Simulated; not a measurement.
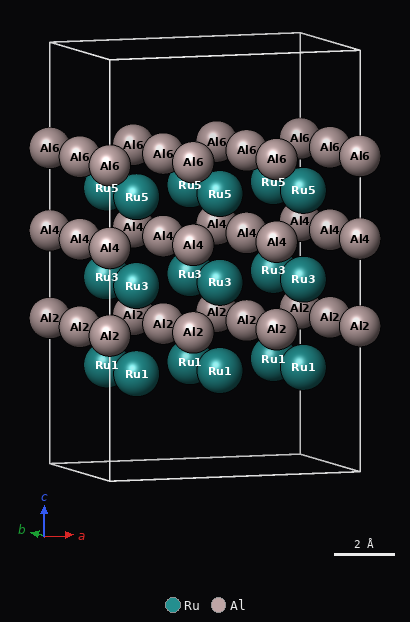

Figure 1. The structure as given in the input (spheres-only view of the 3 × 2 repeat of the cell, with the vacuum cut short, seen slightly off an axis; atoms are numbered from 1 in the order of the input). An atom can appear more than once, as a periodic image.

Single-point calculation of AlRu

- system: AlRu (slab, 6 atoms in the cell)
- method: DFT, PBEsol, plane waves, PAW, no spin polarisation

The structure derives from an entry of the Crystallography Open Database. Figures and captions count atoms from 1; the log counts them from 0 in places.

**Log**
```
Warning: output.forces, output.stress, relax.cell or npt_langevin: where a Kohn–Sham band that disperses or a degenerate level is filled in part under the method tetrahedron, the forces or the stress that this run publishes need not agree with its energy (scf.occupations.method in the input reference, under Limitations); prefer a smearing scheme for the forces or the stress
band count auto-derived: 37 (N_el = 57.0; filled up to band 29; 35 by the electrons, moments and atoms)
Engine: dft, x86_64-unknown-linux-gnu
Pseudopotentials: kind: paw
Pseudopotential: Ru, paw, valence charge 16, recommended cutoff 420 eV (normal), Ru.paw
Pseudopotential: Al, paw, valence charge 3, recommended cutoff 420 eV (normal), Al.paw
Functional definition: PBEsol
  exchange = pbesol_x
  correlation = pbesol_c
Crystal: 6 atoms, lattice volume = 216.523 Å³
Basis set: ecut = 420 eV, 4101 PW (Γ), exchange–correlation on 40×40×360 points (8 copies of the dense FFT grid, shifted against one another)
Bands: 37, of which v1, the nominal top of the filled ones, is band 29 counted from 1 (28 counted from 0)
Symmetry: 8 space group operations
Space group: P4mm (ITA 99), of the structure as read, at distance tolerance 6.0e-5 Å
k-points: 6 of 25
Non-local potential: Ru, projectors of the file, l = 0: 3, l = 1: 2, l = 2: 2, l = 3: 1
Non-local potential: Al, projectors of the file, l = 0: 2, l = 1: 2, l = 2: 1
PAW form: soft (Blöchl's): semilocal exchange-correlation on the pseudo side does not see the compensation charge
PAW frozen core: Ru, regenerated for the run's functional, and the local potential with it (the file was generated under x = pbe(κ = 0.804, μ = 0.2195149727645171), c = pbe(β = 0.06672455060314922))
PAW frozen core: Al, regenerated for the run's functional, and the local potential with it (the file was generated under x = pbe(κ = 0.804, μ = 0.2195149727645171), c = pbe(β = 0.06672455060314922))
PAW one-centre angular grid: Ru, 590 points (default); XC on 64 Gauss nodes
PAW one-centre angular grid: Al, 110 points (default); XC on 64 Gauss nodes
Initial density: superposition of atomic densities (neutral atoms: chi_scale 0, normalization atom), corrected by the library's trained network
Initial wavefunctions: pseudopotential atomic-orbital guess
Functional: x = pbesol(κ = 0.804, μ = 0.12345679012345678), c = pbesol(β = 0.046)
SCF iter   1: F=—  HF=-19023.648140 eV  |F-HF|=—  |Δ(HF+E_count)|=         —  Δρ=1.29e-2  dr2=3.27e0  ethr=1.77e-3  p=0.060 e·Å  D=5.02e-2 V/Å  ΔV_dip=-1.23 eV  dr2_dipole=1.13e0  V_vac-E_F(+/−)=3.16/4.39 eV  ⟨swp⟩=9.7  Hψ=1144  notcnv=0
efield: sawtooth ramp at fractional position 0.9757 (placed from the atoms, in the widest stretch of the axis that holds none; the zero of the levels goes with the place), width 0.0400; the density the first Hamiltonian is built on has a dipole p = 0.060 e·Å; the dipole correction subtracts the counter field D = 5.02e-2 V/Å, which shifts the + side's vacuum level by -1.23 eV against the − side's; the planar-averaged density in the ramp window peaks in size at 5.0e-5 e/Å³
preconditioner: auto → none  [metal: no gap  n_scr=36 (ndim 8)  ℏωp=14.5 eV  f_vac=0.553  sad-step TF]
SCF iter   2: F=—  HF=-19023.713514 eV  |F-HF|=—  |Δ(HF+E_count)|=   6.54e-2  Δρ=2.29e-2  dr2=6.75e0  ethr=1.77e-3  p=0.060 e·Å  D=5.01e-2 V/Å  ΔV_dip=-1.22 eV  dr2_dipole=1.68e0  V_vac-E_F(+/−)=3.43/4.65 eV  ⟨swp⟩=2.0  Hψ=355  notcnv=0  defer=11  κ⁻¹=1.0e0(r=1)
SCF iter   3: F=—  HF=-19024.686385 eV  |F-HF|=—  |Δ(HF+E_count)|=   9.73e-1  Δρ=3.39e-2  dr2=2.40e1  ethr=1.77e-3  p=-0.004 e·Å  D=-3.56e-3 V/Å  ΔV_dip=0.09 eV  dr2_dipole=4.44e0  V_vac-E_F(+/−)=5.02/4.93 eV  ⟨swp⟩=3.5  Hψ=542  notcnv=0  defer=16  κ⁻¹=8.2e-1(r=2)
SCF iter   4: F=—  HF=-19023.588610 eV  |F-HF|=—  |Δ(HF+E_count)|=    1.10e0  Δρ=4.88e-3  dr2=3.16e-1  ethr=1.77e-3  p=0.065 e·Å  D=5.44e-2 V/Å  ΔV_dip=-1.33 eV  dr2_dipole=8.56e-2  V_vac-E_F(+/−)=3.48/4.80 eV  ⟨swp⟩=3.2  Hψ=424  notcnv=0  defer=13  κ⁻¹=1.1e-3(r=3)
SCF iter   5: F=—  HF=-19023.577320 eV  |F-HF|=—  |Δ(HF+E_count)|=   1.13e-2  Δρ=2.27e-3  dr2=6.06e-2  ethr=5.54e-4  p=0.065 e·Å  D=5.46e-2 V/Å  ΔV_dip=-1.34 eV  dr2_dipole=2.15e-2  V_vac-E_F(+/−)=3.30/4.63 eV  ⟨swp⟩=2.3  Hψ=311  notcnv=0  defer=13  κ⁻¹=1.1e-4(r=4)
SCF iter   6: F=—  HF=-19023.569187 eV  |F-HF|=—  |Δ(HF+E_count)|=   8.13e-3  Δρ=1.53e-3  dr2=5.47e-3  ethr=1.06e-4  p=0.060 e·Å  D=5.03e-2 V/Å  ΔV_dip=-1.23 eV  dr2_dipole=1.82e-3  V_vac-E_F(+/−)=3.39/4.62 eV  ⟨swp⟩=2.2  Hψ=301  notcnv=0  defer=13  κ⁻¹=3.5e-5(r=5)
SCF iter   7: F=—  HF=-19023.569516 eV  |F-HF|=—  |Δ(HF+E_count)|=   3.28e-4  Δρ=7.17e-4  dr2=2.22e-3  ethr=9.59e-6  p=0.069 e·Å  D=5.76e-2 V/Å  ΔV_dip=-1.41 eV  dr2_dipole=6.17e-4  V_vac-E_F(+/−)=3.29/4.69 eV  ⟨swp⟩=3.0  Hψ=334  notcnv=0  defer=13  κ⁻¹=2.2e-5(r=6)
SCF iter   8: F=—  HF=-19023.570039 eV  |F-HF|=—  |Δ(HF+E_count)|=   5.23e-4  Δρ=7.14e-4  dr2=1.08e-2  ethr=3.89e-6  p=0.067 e·Å  D=5.58e-2 V/Å  ΔV_dip=-1.36 eV  dr2_dipole=4.08e-3  V_vac-E_F(+/−)=3.28/4.65 eV  ⟨swp⟩=3.0  Hψ=309  notcnv=0  defer=13  κ⁻¹=4.3e-6(r=7)
SCF iter   9: F=—  HF=-19023.569372 eV  |F-HF|=—  |Δ(HF+E_count)|=   6.67e-4  Δρ=1.42e-4  dr2=6.53e-4  ethr=3.89e-6  p=0.068 e·Å  D=5.69e-2 V/Å  ΔV_dip=-1.39 eV  dr2_dipole=2.24e-4  V_vac-E_F(+/−)=3.27/4.66 eV  ⟨swp⟩=2.2  Hψ=230  notcnv=0  defer=13  κ⁻¹=1.7e-6(r=8)
SCF iter  10: F=—  HF=-19023.569524 eV  |F-HF|=—  |Δ(HF+E_count)|=   1.52e-4  Δρ=3.44e-5  dr2=7.82e-6  ethr=1.15e-6  p=0.068 e·Å  D=5.70e-2 V/Å  ΔV_dip=-1.39 eV  dr2_dipole=3.90e-8  V_vac-E_F(+/−)=3.27/4.66 eV  ⟨swp⟩=2.2  Hψ=228  notcnv=0  defer=13  κ⁻¹=1.1e-7(r=8)
SCF iter  11: F=—  HF=-19023.569515 eV  |F-HF|=—  |Δ(HF+E_count)|=   8.50e-6  Δρ=3.04e-5  dr2=2.97e-6  ethr=1.37e-8  p=0.068 e·Å  D=5.70e-2 V/Å  ΔV_dip=-1.39 eV  dr2_dipole=3.67e-8  V_vac-E_F(+/−)=3.27/4.66 eV  ⟨swp⟩=3.8  Hψ=417  notcnv=0  defer=13  κ⁻¹=4.4e-8(r=8)
SCF iter  12: F=—  HF=-19023.569509 eV  |F-HF|=—  |Δ(HF+E_count)|=   6.25e-6  Δρ=1.38e-5  dr2=1.10e-6  ethr=5.21e-9  p=0.068 e·Å  D=5.70e-2 V/Å  ΔV_dip=-1.39 eV  dr2_dipole=3.06e-7  V_vac-E_F(+/−)=3.27/4.66 eV  ⟨swp⟩=3.5  Hψ=360  notcnv=0  defer=13  κ⁻¹=1.1e-6(r=8)
SCF iter  13: F=—  HF=-19023.569509 eV  |F-HF|=—  |Δ(HF+E_count)|=   5.77e-7  Δρ=1.44e-5  dr2=1.21e-6  ethr=1.93e-9  p=0.068 e·Å  D=5.70e-2 V/Å  ΔV_dip=-1.39 eV  dr2_dipole=4.52e-8  V_vac-E_F(+/−)=3.27/4.66 eV  ⟨swp⟩=4.8  Hψ=449  notcnv=0  defer=13  κ⁻¹=1.8e-6(r=8)
SCF iter  14: F=—  HF=-19023.569506 eV  |F-HF|=—  |Δ(HF+E_count)|=   2.29e-6  Δρ=5.08e-6  dr2=2.04e-7  ethr=1.93e-9  p=0.068 e·Å  D=5.70e-2 V/Å  ΔV_dip=-1.39 eV  dr2_dipole=1.98e-8  V_vac-E_F(+/−)=3.27/4.66 eV  ⟨swp⟩=3.3  Hψ=267  notcnv=0  defer=13  κ⁻¹=9.7e-7(r=8)
SCF iter  15: F=-19023.569507 eV  HF=-19023.569507 eV  |F-HF|=4.89e-9  |Δ(HF+E_count)|=   2.88e-7  Δρ=2.19e-6  dr2=1.67e-8  ethr=1.75e-10  p=0.068 e·Å  D=5.70e-2 V/Å  ΔV_dip=-1.39 eV  dr2_dipole=1.83e-9  V_vac-E_F(+/−)=3.27/4.66 eV  ⟨swp⟩=10.8  Hψ=915  notcnv=0
SCF 1 converged in 15 iterations: F = -19023.569507 eV  dr2 = 1.67e-8
  greatest PAW one-centre occupation: 0.999 electrons in one spin orbital (limit 2), on the Ru atom at site 0 (counted from 0), in its partial waves of l = 0
```

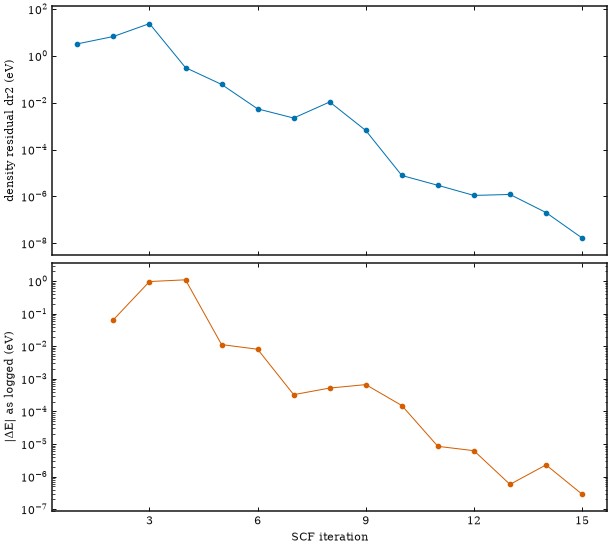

Figure 2. Convergence of the self-consistent field: density residual dr2 and size of the energy change against the SCF iteration. The residual falls unevenly and jumps up by a factor of two or more 3 times on the way down.

```
SCF converged after 15 iterations
Stability not checked: this state was not tested for a lower state beside it, because cold or Methfessel-Paxton smearing, or corrected tetrahedra, fill the levels in a way that the test cannot read (fill_not_monotonic; see scf.lower_state_search)
Free energy (F): -19023.569507 eV
Harris-Foulkes:  -19023.569507 eV  (|F-HF|=4.89e-9)
Internal energy: -19023.551676 eV  (E = F + TS)
E sigma→0 (E₀):  -19023.569507 eV
Entropy (-TS):   -0.017830 eV (-2.972 meV/atom)
Fermi energy:    3.565644 eV
Dipole field:    D = 0.056982 V/Å  (p = 0.068183 e·Å, saw-weighted, corrected)
Work function:   Φ+ = 3.2676 eV   Φ− = 4.6603 eV
Levels:          The Fermi level and band energies are counted from a zero that moves with the ramp; work functions are not
--- Per-component energies (eV) ---
  E_band       = -1074.433777
  E_kinetic    = 1625.977790
  E_local      = -61455.083262  (includes V_loc(G=0)·N_el)
  E_nonlocal   = 1072.428405
  E_hartree    = 29585.253122
  E_xc         = -688.194286
  E_vxc        = -805.383077  (∫ρ·V_xc dr)
  E_paw        = -11566.889064  (= ΣΔE_a)
  E_vpaw       = -684.212695  (= ΣTr[D̂ρ^β])
  E_aug_tail   = -0.000588  (compensation charges beyond the density's cutoff)
  E_efield     = 0.001943  (sawtooth field / dipole correction)
  E_vefield    = 1.335762  (∫n·V_field dr)
  E_ewald      = 22402.136960
  E_core_change = 0.817305  (= ΣΔE_core)
  E_smearing   = -0.017830  (= −TS)
  E_closure    = -0.000000  (closes the sum)
  Σ components = -19023.569507   (vs F -19023.569507, Δ=0.00e0)
--- Forces (eV/Å), atoms counted from 1 ---
  atom   1  Ru     0.00000000     0.00000000     0.55623695
  atom   2  Al    -0.00000000    -0.00000000    -0.17176469
  atom   3  Ru    -0.00000000    -0.00000000    -0.44295801
  atom   4  Al     0.00000000     0.00000000     0.01728791
  atom   5  Ru     0.00000000     0.00000000     0.06939692
  atom   6  Al    -0.00000000    -0.00000000    -0.02813686
  max |Σ_I F_I| component: 6.22e-5 eV/Å
--- Band table (eV; the first three rows and the last of 6) ---
  k-point 0: bands = ["-68.2564", "-68.2213", "-68.2005", "-38.3947", "-38.3020", "-38.2368", "-38.2263", "-38.2263", "-38.2043", "-38.2043", "-38.1527", "-38.1527", "-6.0049", "-4.8571", "-2.9708", "-1.3549", "-0.3318", "-0.1916", "0.2310", "0.3229", "0.7748", "2.1155", "2.1155", "2.7860", "2.7860", "3.5078", "3.5657", "3.5809", "3.5809", "3.8488", "4.1446", "4.3566", "6.2879", "6.9791", "7.7837", "8.0860", "8.9909"]
  k-point 1: bands = ["-68.2509", "-68.2154", "-68.1948", "-38.3855", "-38.3053", "-38.2942", "-38.2758", "-38.2301", "-38.2288", "-38.2194", "-38.1984", "-38.1461", "-5.2546", "-4.1834", "-2.6260", "-0.8215", "-0.0737", "0.0518", "0.3513", "0.6564", "1.2050", "1.7538", "2.0293", "2.2492", "2.7509", "2.7640", "2.8668", "3.1718", "3.5739", "3.7077", "4.2218", "4.7624", "6.7172", "7.3338", "7.5897", "8.4840", "8.6048"]
  k-point 2: bands = ["-68.2419", "-68.2058", "-68.1855", "-38.4313", "-38.3907", "-38.3705", "-38.3502", "-38.2811", "-38.2192", "-38.2084", "-38.1888", "-38.1353", "-3.2936", "-2.6500", "-2.2234", "-0.9059", "-0.5757", "0.1906", "0.7212", "1.2721", "1.6734", "1.8214", "1.8590", "1.9497", "2.2289", "2.4873", "2.8402", "3.0047", "3.1236", "3.8172", "4.5480", "4.7821", "5.5874", "5.9045", "8.1514", "8.5185", "9.5338"]
  k-point 5: bands = ["-68.2276", "-68.1906", "-68.1706", "-38.4075", "-38.4059", "-38.3708", "-38.3695", "-38.3494", "-38.3280", "-38.3267", "-38.2619", "-38.2018", "-2.5930", "-1.8724", "-1.2314", "-0.6952", "-0.3430", "0.1423", "0.1565", "0.2904", "1.3984", "1.6124", "2.3699", "2.8428", "2.8967", "3.7509", "3.9698", "4.1176", "4.2229", "5.2605", "5.5594", "5.9810", "6.7506", "7.5307", "7.9251", "8.7442", "8.9938"]
```

The run was set up as follows.

**Input**
```yaml
crystal:
  lattice:
    - [2.9764078218, 0.0, 0.0]
    - [0.0, 2.9764078218, 0.0]
    - [0.0, 0.0, 24.4410195544]
  atoms:
    - { symbol: Ru, position: [0.5, 0.5, 0.3477759993] }
    - { symbol: Al, position: [0.0, 0.0, 0.4086655996] }
    - { symbol: Ru, position: [0.5, 0.5, 0.4695551999] }
    - { symbol: Al, position: [0.0, 0.0, 0.529626196] }
    - { symbol: Ru, position: [0.5, 0.5, 0.5923046401] }
    - { symbol: Al, position: [0.0, 0.0, 0.6436770699] }
basis:
  ecutwfc: 420
kpoints:
  mp_grid: { grid: [5, 5, 1] }
hamiltonian:
  xc: pbesol
scf:
  occupations: { method: tetrahedron }
output:
  forces: true
  eigenvalues: true
efield:
  axis: 3
  dipole_correction: true
  ramp_width: 0.04
```

Command:
```bash
dft run input.yaml --threads 2 --pin off --max-ram 5120MiB --backend cpu --events-out ev --progress --plain --runs-dir out
```

**Results in brief**

| quantity | value |
| --- | --- |
| outcome | converged |
| electrons treated | 57 |
| free energy | −19023.5695 eV |
| Fermi energy | 3.566 eV |
| gap on the k-point mesh | none (metallic) |
| largest force (length of the vector) | 0.556 eV/Å |
| hardware | 2 threads of Intel Xeon (Granite Rapids), 32 GiB of memory available, shared host |
| wall time | 2.1 s (CPU time 3.7 s) |
| peak memory | 0.42 GiB |

**Notes**

Settings chosen away from the usual ones: scf.occupations.width removed; scf.occupations.method set to tetrahedron (from gaussian); kpoints.mp_grid.grid set to [5, 5, 1] (from [10, 10, 1]). These settings are looser than, or depart from, a standard set-up, so the numbers are not reference values for this system. The program warns: forces and stress from tetrahedron occupations may miss the slope of the energy.
